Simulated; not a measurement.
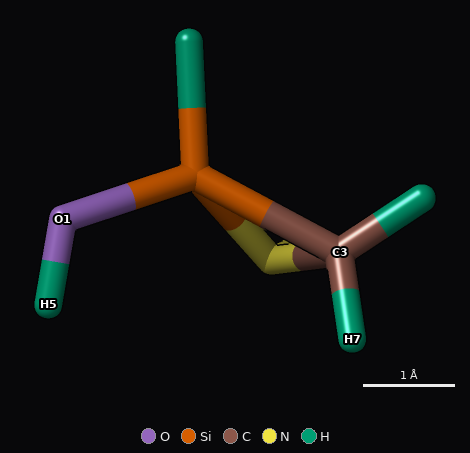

Fig. 1: The structure as given in the input (stick view, seen at a tilt; atoms are numbered from 1 in the order of the input).

**Molecular dynamics of CH5NOSi (part 1 of 3)**

- system: CH5NOSi, SMILES O[SiH]1CN1
- method: RKS revPBE/def2-SVP

The geometry comes from this level: PBE0-D4/def2-TZVP. Figures and captions count atoms from 1; the log counts them from 0 in places.

## Input file
```yaml
crystal:
  periodic: [false, false, false]
  atoms:
    - {symbol: O, position_ang: [-1.901002, -0.419326, 0.786492]}
    - {symbol: Si, position_ang: [-0.727694, -0.041901, -0.283321]}
    - {symbol: C, position_ang: [0.900113, 0.703381, 0.059735]}
    - {symbol: N, position_ang: [0.786910, -0.786434, -0.162046]}
    - {symbol: H, position_ang: [-1.613281, -0.711317, 1.654089]}
    - {symbol: H, position_ang: [-1.410845, 0.186549, -1.568484]}
    - {symbol: H, position_ang: [1.266884, 0.976718, 1.047422]}
    - {symbol: H, position_ang: [1.382473, 1.278581, -0.731756]}
    - {symbol: H, position_ang: [1.404841, -1.232751, -0.819433]}
basis:
  gaussian: {orbitals: def2-SVP}
hamiltonian: {xc: {name: revPBE}}
md: {timestep: 0.5 fs, n_steps: 50, ensemble: nvt_langevin, temperature: 300, initial_velocities: maxwell_boltzmann, friction: 0.01, seed: 701}
```

Command:
```bash
dft run in.yaml --threads 2 --pin off --events-out ev --progress --plain --max-ram 4352MiB
```

## Log
```
Functional definition: revPBE
  name "revPBE"
  cite "Zhang & Yang, Phys. Rev. Lett. 80, 890 (1998) doi:10.1103/PhysRevLett.80.890"
  cite "Perdew, Burke & Ernzerhof, Phys. Rev. Lett. 77, 3865 (1996) doi:10.1103/PhysRevLett.77.3865"
  parameter kappa = 1.245
  parameter beta = 0.06672455060314922
  exchange = pbe_x(kappa = kappa, mu = beta*pi^2/3)
  correlation = pbe_c(beta = beta)
959 factors; their error is unknown
mean field evaluation 1: about -12511.3553 eV, gradient 7.8e1 eV
mean field evaluation 2: about -12474.6145 eV, gradient 1.4e2 eV
mean field evaluation 4: about -12523.6305 eV, gradient 1.5e1 eV
mean field evaluation 8: about -12524.0383 eV, gradient 7.0e-2 eV
mean field evaluation 16: about -12523.9761 eV, gradient 1.4e-5 eV
mean field -12523.97607308 eV, -460.2476316298 hartree, gradient 1.4e-5 eV, S^2 0.000000; 0 other end points of the search recorded, 0 dependent functions left out
the calculation of the forces begins
reference -12523.97611263 eV, -460.2476330832 hartree; 20, 20 occupied and 65, 65 virtual orbitals, 959 factors
md step     0: t =     0.00 fs  T =   266.7 K  F+E_penalty+E_count = -12523.97607308 eV  E_kin = 0.310224 eV  (27 SCF iters)
these checks for a lower state are left out or cut short: starts, cluster_reference, orbital_swaps, neighbouring_geometries, increment
959 factors; their error is unknown
mean field -12523.97335295 eV, -460.2475316669 hartree, gradient 2.1e-5 eV, S^2 0.000000; 0 other end points of the search recorded, 0 dependent functions left out
the calculation of the forces begins
reference -12523.97339254 eV, -460.2475331218 hartree; 20, 20 occupied and 65, 65 virtual orbitals, 959 factors
md step     1: t =     0.50 fs  T =   283.1 K  F+E_penalty+E_count = -12523.97335295 eV  E_kin = 0.329284 eV  (31 SCF iters)
[... from here on the SCF iterations and repeated set-up lines of each step are left out, up to the last step ...]
md step     2: t =     1.00 fs  T =   263.1 K  F+E_penalty+E_count = -12523.96528059 eV  E_kin = 0.306030 eV  (30 SCF iters)
md step     3: t =     1.50 fs  T =   242.2 K  F+E_penalty+E_count = -12523.95302966 eV  E_kin = 0.281784 eV  (31 SCF iters)
md step     4: t =     2.00 fs  T =   231.3 K  F+E_penalty+E_count = -12523.93859498 eV  E_kin = 0.269080 eV  (32 SCF iters)
md step     5: t =     2.50 fs  T =   229.7 K  F+E_penalty+E_count = -12523.92394185 eV  E_kin = 0.267272 eV  (32 SCF iters)
md step     6: t =     3.00 fs  T =   215.1 K  F+E_penalty+E_count = -12523.91047948 eV  E_kin = 0.250232 eV  (32 SCF iters)
md step     7: t =     3.50 fs  T =   195.2 K  F+E_penalty+E_count = -12523.89877216 eV  E_kin = 0.227116 eV  (32 SCF iters)
md step     8: t =     4.00 fs  T =   175.8 K  F+E_penalty+E_count = -12523.88726764 eV  E_kin = 0.204563 eV  (32 SCF iters)
md step     9: t =     4.50 fs  T =   169.6 K  F+E_penalty+E_count = -12523.87495167 eV  E_kin = 0.197328 eV  (32 SCF iters)
md step    10: t =     5.00 fs  T =   158.7 K  F+E_penalty+E_count = -12523.86267837 eV  E_kin = 0.184677 eV  (32 SCF iters)
md step    11: t =     5.50 fs  T =   163.0 K  F+E_penalty+E_count = -12523.85035088 eV  E_kin = 0.189655 eV  (32 SCF iters)
md step    12: t =     6.00 fs  T =   158.2 K  F+E_penalty+E_count = -12523.83741568 eV  E_kin = 0.184002 eV  (32 SCF iters)
md step    13: t =     6.50 fs  T =   152.6 K  F+E_penalty+E_count = -12523.82685750 eV  E_kin = 0.177580 eV  (32 SCF iters)
md step    14: t =     7.00 fs  T =   148.3 K  F+E_penalty+E_count = -12523.82201224 eV  E_kin = 0.172523 eV  (31 SCF iters)
md step    15: t =     7.50 fs  T =   158.5 K  F+E_penalty+E_count = -12523.82261886 eV  E_kin = 0.184338 eV  (32 SCF iters)
md step    16: t =     8.00 fs  T =   180.4 K  F+E_penalty+E_count = -12523.82693652 eV  E_kin = 0.209837 eV  (32 SCF iters)
md step    17: t =     8.50 fs  T =   187.8 K  F+E_penalty+E_count = -12523.83251883 eV  E_kin = 0.218489 eV  (29 SCF iters)
md step    18: t =     9.00 fs  T =   196.2 K  F+E_penalty+E_count = -12523.83430937 eV  E_kin = 0.228250 eV  (32 SCF iters)
md step    19: t =     9.50 fs  T =   177.8 K  F+E_penalty+E_count = -12523.82710018 eV  E_kin = 0.206838 eV  (31 SCF iters)
md step    20: t =    10.00 fs  T =   163.1 K  F+E_penalty+E_count = -12523.81185541 eV  E_kin = 0.189744 eV  (31 SCF iters)
md step    21: t =    10.50 fs  T =   142.2 K  F+E_penalty+E_count = -12523.79427727 eV  E_kin = 0.165484 eV  (32 SCF iters)
md step    22: t =    11.00 fs  T =   140.1 K  F+E_penalty+E_count = -12523.77873435 eV  E_kin = 0.162935 eV  (31 SCF iters)
md step    23: t =    11.50 fs  T =   134.2 K  F+E_penalty+E_count = -12523.76939672 eV  E_kin = 0.156121 eV  (32 SCF iters)
md step    24: t =    12.00 fs  T =   137.3 K  F+E_penalty+E_count = -12523.76970757 eV  E_kin = 0.159729 eV  (32 SCF iters)
md step    25: t =    12.50 fs  T =   145.8 K  F+E_penalty+E_count = -12523.77874412 eV  E_kin = 0.169598 eV  (31 SCF iters)
md step    26: t =    13.00 fs  T =   156.2 K  F+E_penalty+E_count = -12523.79380091 eV  E_kin = 0.181658 eV  (31 SCF iters)
md step    27: t =    13.50 fs  T =   180.0 K  F+E_penalty+E_count = -12523.81253721 eV  E_kin = 0.209367 eV  (32 SCF iters)
md step    28: t =    14.00 fs  T =   206.7 K  F+E_penalty+E_count = -12523.83159301 eV  E_kin = 0.240488 eV  (32 SCF iters)
md step    29: t =    14.50 fs  T =   225.6 K  F+E_penalty+E_count = -12523.84696024 eV  E_kin = 0.262497 eV  (31 SCF iters)
md step    30: t =    15.00 fs  T =   222.1 K  F+E_penalty+E_count = -12523.85368203 eV  E_kin = 0.258384 eV  (32 SCF iters)
md step    31: t =    15.50 fs  T =   229.6 K  F+E_penalty+E_count = -12523.85147381 eV  E_kin = 0.267113 eV  (31 SCF iters)
md step    32: t =    16.00 fs  T =   218.3 K  F+E_penalty+E_count = -12523.84525940 eV  E_kin = 0.253994 eV  (31 SCF iters)
md step    33: t =    16.50 fs  T =   216.5 K  F+E_penalty+E_count = -12523.83847867 eV  E_kin = 0.251857 eV  (31 SCF iters)
md step    34: t =    17.00 fs  T =   220.7 K  F+E_penalty+E_count = -12523.83237982 eV  E_kin = 0.256739 eV  (31 SCF iters)
md step    35: t =    17.50 fs  T =   210.8 K  F+E_penalty+E_count = -12523.82696697 eV  E_kin = 0.245251 eV  (31 SCF iters)
md step    36: t =    18.00 fs  T =   207.4 K  F+E_penalty+E_count = -12523.82110577 eV  E_kin = 0.241240 eV  (28 SCF iters)
md step    37: t =    18.50 fs  T =   198.6 K  F+E_penalty+E_count = -12523.81515269 eV  E_kin = 0.231020 eV  (31 SCF iters)
md step    38: t =    19.00 fs  T =   193.4 K  F+E_penalty+E_count = -12523.81084544 eV  E_kin = 0.225019 eV  (31 SCF iters)
md step    39: t =    19.50 fs  T =   202.0 K  F+E_penalty+E_count = -12523.80961985 eV  E_kin = 0.235029 eV  (31 SCF iters)
md step    40: t =    20.00 fs  T =   191.6 K  F+E_penalty+E_count = -12523.81246385 eV  E_kin = 0.222868 eV  (31 SCF iters)
md step    41: t =    20.50 fs  T =   193.8 K  F+E_penalty+E_count = -12523.82007186 eV  E_kin = 0.225431 eV  (31 SCF iters)
md step    42: t =    21.00 fs  T =   206.0 K  F+E_penalty+E_count = -12523.82972793 eV  E_kin = 0.239655 eV  (31 SCF iters)
md step    43: t =    21.50 fs  T =   212.6 K  F+E_penalty+E_count = -12523.84071602 eV  E_kin = 0.247345 eV  (31 SCF iters)
md step    44: t =    22.00 fs  T =   216.3 K  F+E_penalty+E_count = -12523.85103622 eV  E_kin = 0.251621 eV  (31 SCF iters)
md step    45: t =    22.50 fs  T =   210.1 K  F+E_penalty+E_count = -12523.85676836 eV  E_kin = 0.244396 eV  (31 SCF iters)
md step    46: t =    23.00 fs  T =   214.6 K  F+E_penalty+E_count = -12523.85739243 eV  E_kin = 0.249598 eV  (31 SCF iters)
md step    47: t =    23.50 fs  T =   200.7 K  F+E_penalty+E_count = -12523.85484567 eV  E_kin = 0.233485 eV  (31 SCF iters)
md step    48: t =    24.00 fs  T =   203.1 K  F+E_penalty+E_count = -12523.85134661 eV  E_kin = 0.236269 eV  (31 SCF iters)
md step    49: t =    24.50 fs  T =   217.4 K  F+E_penalty+E_count = -12523.84598304 eV  E_kin = 0.252943 eV  (31 SCF iters)
these checks for a lower state are left out or cut short: starts, cluster_reference, orbital_swaps, neighbouring_geometries, increment
959 factors; their error is unknown
mean field -12523.83915455 eV, -460.2425999666 hartree, gradient 2.1e-5 eV, S^2 0.000000; 0 other end points of the search recorded, 0 dependent functions left out
the calculation of the forces begins
reference -12523.83919469 eV, -460.2426014417 hartree; 20, 20 occupied and 65, 65 virtual orbitals, 959 factors
959 factors; their error is unknown
mean field evaluation 416: about -12523.9009 eV, gradient 9.2e-2 eV
mean field -12523.83915455 eV, -460.2425999666 hartree, gradient 2.6e-5 eV, S^2 0.000000; 1 other end points of the search recorded, 0 dependent functions left out
the calculation of the forces begins
reference -12523.83919469 eV, -460.2426014417 hartree; 20, 20 occupied and 65, 65 virtual orbitals, 959 factors
md step    50: t =    25.00 fs  T =   208.4 K  F+E_penalty+E_count = -12523.83915455 eV  E_kin = 0.242411 eV  (27 SCF iters)
```

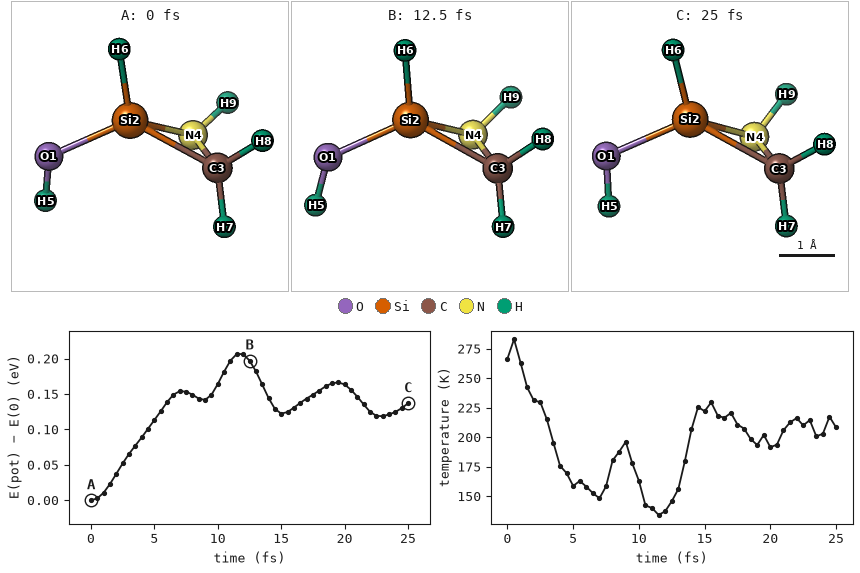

Fig. 2: Frames of the molecular dynamics (ball-and-stick, seen on its broad side) above the curves, on which the letters mark them. The trajectory kept here has 51 frames over 25 fs. The temperature starts at 267 K, ranges from 134 to 283 K and averages 204 K over the second half. The potential energy ends 0.137 eV above its first value. After an unweighted best fit of the last frame on the first, the root-mean-square displacement is 0.12 Å, and H5 has moved furthest (0.20 Å).

```
Total energy: -12523.83919469 eV, -460.2426014417 hartree
Atom 0 at    -1.904138    -0.428527     0.863875 Å, force    -0.019425     0.274685    -0.602880 eV/Å
Atom 1 at    -0.749467    -0.049546    -0.308267 Å, force     0.928016    -0.731239     1.295416 eV/Å
Atom 2 at     0.935271     0.714076    -0.045372 Å, force    -0.552989    -1.341532    -0.325890 eV/Å
Atom 3 at     0.833290    -0.878528    -0.158184 Å, force    -0.567942     0.803478    -1.267780 eV/Å
Atom 4 at    -1.528368    -0.409473     1.749423 Å, force     0.154095    -0.111620     0.649765 eV/Å
Atom 5 at    -1.573222     0.093849    -1.496815 Å, force    -0.140302     0.153147    -0.787561 eV/Å
Atom 6 at     1.391320     0.866429     0.921809 Å, force     0.173146     0.740551     0.769600 eV/Å
Atom 7 at     1.379383     1.331922    -0.844921 Å, force     0.210004    -0.140047    -0.238453 eV/Å
Atom 8 at     1.289069    -1.306990    -0.998796 Å, force    -0.184603     0.352576     0.507783 eV/Å
Dipole moment:     0.140513     0.155888    -0.089481 e Å
```

## Trajectory as extended XYZ (Å, eV, eV/Å), 51 frames, from step=0 to step=50
```
9
Properties=species:S:1:pos:R:3:forces:R:3 step=0 time_fs=0.0 energy=-12523.97607 temperature=266.7
O    -1.9010   -0.4193    0.7865   -1.2912  -0.1281   0.2718
Si   -0.7277   -0.0419   -0.2833   -0.3254   0.3826  -0.7405
C     0.9001    0.7034    0.0597    0.1559  -0.0906  -0.0076
N     0.7869   -0.7864   -0.1620    0.4096  -0.3136   0.4088
H    -1.6133   -0.7113    1.6541    0.2027  -0.2073   0.6178
H    -1.4108    0.1865   -1.5685   -0.1869   0.0815  -0.2817
H     1.2669    0.9767    1.0474    0.2457   0.2526   0.6187
H     1.3825    1.2786   -0.7318    0.3062   0.4190  -0.4572
H     1.4048   -1.2328   -0.8194    0.4834  -0.3961  -0.4301
9
Properties=species:S:1:pos:R:3:forces:R:3 step=1 time_fs=0.5 energy=-12523.97335 temperature=283.1
O    -1.9000   -0.4186    0.7884   -1.1801  -0.2256   0.5691
Si   -0.7264   -0.0412   -0.2832   -0.5025   0.3744  -0.8662
C     0.8983    0.7034    0.0585    0.1187  -0.1453  -0.1636
N     0.7864   -0.7897   -0.1621    0.3921  -0.2445   0.5225
H    -1.6275   -0.7149    1.6678    0.1219  -0.0726   0.2137
H    -1.4067    0.1923   -1.5822   -0.1133   0.0352  -0.0768
H     1.2599    0.9858    1.0405    0.3165   0.2645   0.7604
H     1.3807    1.2674   -0.7395    0.3165   0.4643  -0.4617
H     1.4030   -1.2218   -0.8270    0.5303  -0.4505  -0.4976
9
Properties=species:S:1:pos:R:3:forces:R:3 step=2 time_fs=1.0 energy=-12523.96528 temperature=263.1
O    -1.8990   -0.4178    0.7902   -1.0753  -0.3320   0.8946
Si   -0.7252   -0.0405   -0.2830   -0.6799   0.3675  -0.9964
C     0.8965    0.7034    0.0572    0.1195  -0.1647  -0.3215
N     0.7858   -0.7930   -0.1623    0.4404  -0.2244   0.5678
H    -1.6409   -0.7178    1.6822    0.0471   0.0690  -0.2113
H    -1.4039    0.1979   -1.5957   -0.0405  -0.0105   0.1231
H     1.2528    0.9954    1.0348    0.3754   0.2684   0.8620
H     1.3801    1.2564   -0.7484    0.3025   0.4842  -0.4238
H     1.4025   -1.2117   -0.8360    0.5108  -0.4575  -0.4946
9
Properties=species:S:1:pos:R:3:forces:R:3 step=3 time_fs=1.5 energy=-12523.95303 temperature=242.2
O    -1.8981   -0.4170    0.7920   -0.9877  -0.4322   1.2098
Si   -0.7242   -0.0396   -0.2829   -0.8447   0.3594  -1.1304
C     0.8948    0.7034    0.0559    0.1620  -0.1525  -0.4302
N     0.7852   -0.7962   -0.1626    0.5327  -0.2341   0.5541
H    -1.6532   -0.7190    1.6965   -0.0125   0.2018  -0.6158
H    -1.4026    0.2030   -1.6091    0.0320  -0.0545   0.3175
H     1.2461    1.0050    1.0314    0.4069   0.2531   0.8831
H     1.3805    1.2462   -0.7575    0.2721   0.4865  -0.3551
H     1.4027   -1.2031   -0.8459    0.4393  -0.4274  -0.4329
9
Properties=species:S:1:pos:R:3:forces:R:3 step=4 time_fs=2.0 energy=-12523.93859 temperature=231.3
O    -1.8970   -0.4165    0.7938   -0.9266  -0.5073   1.4582
Si   -0.7233   -0.0387   -0.2829   -0.9845   0.3509  -1.2500
C     0.8933    0.7038    0.0547    0.2405  -0.1161  -0.4730
N     0.7848   -0.7996   -0.1628    0.6603  -0.2596   0.4890
H    -1.6649   -0.7187    1.7096   -0.0462   0.3077  -0.9483
H    -1.4011    0.2079   -1.6224    0.0956  -0.0954   0.4960
H     1.2408    1.0156    1.0305    0.4053   0.2097   0.8134
H     1.3814    1.2371   -0.7667    0.2308   0.4760  -0.2666
H     1.4030   -1.1961   -0.8571    0.3248  -0.3658  -0.3187
9
Properties=species:S:1:pos:R:3:forces:R:3 step=5 time_fs=2.5 energy=-12523.92394 temperature=229.7
O    -1.8959   -0.4158    0.7959   -0.8935  -0.5402   1.5824
Si   -0.7226   -0.0379   -0.2831   -1.1022   0.3427  -1.3466
C     0.8918    0.7045    0.0535    0.3381  -0.0657  -0.4712
N     0.7844   -0.8031   -0.1631    0.8295  -0.3048   0.3676
H    -1.6761   -0.7173    1.7198   -0.0470   0.3698  -1.1533
H    -1.3992    0.2128   -1.6347    0.1460  -0.1325   0.6502
H     1.2366    1.0275    1.0307    0.3826   0.1445   0.6869
H     1.3826    1.2286   -0.7760    0.1836   0.4607  -0.1700
H     1.4036   -1.1901   -0.8701    0.1630  -0.2744  -0.1459
9
Properties=species:S:1:pos:R:3:forces:R:3 step=6 time_fs=3.0 energy=-12523.91048 temperature=215.1
O    -1.8948   -0.4153    0.7981   -0.8821  -0.5310   1.5811
Si   -0.7221   -0.0373   -0.2834   -1.2015   0.3315  -1.4343
C     0.8904    0.7054    0.0518    0.4699   0.0176  -0.4391
N     0.7844   -0.8068   -0.1634    1.0095  -0.3460   0.2168
H    -1.6870   -0.7146    1.7270   -0.0210   0.3881  -1.2277
H    -1.3976    0.2172   -1.6463    0.1894  -0.1668   0.7890
H     1.2329    1.0403    1.0323    0.3396   0.0564   0.5010
H     1.3849    1.2217   -0.7858    0.1157   0.4225  -0.0429
H     1.4050   -1.1856   -0.8832   -0.0194  -0.1723   0.0562
```

Run time: the run behind this (9 atoms in its input) took 51 s of wall time on 2 threads of Arm Neoverse V2. The host was shared, so the time is rough. The program was a development build.
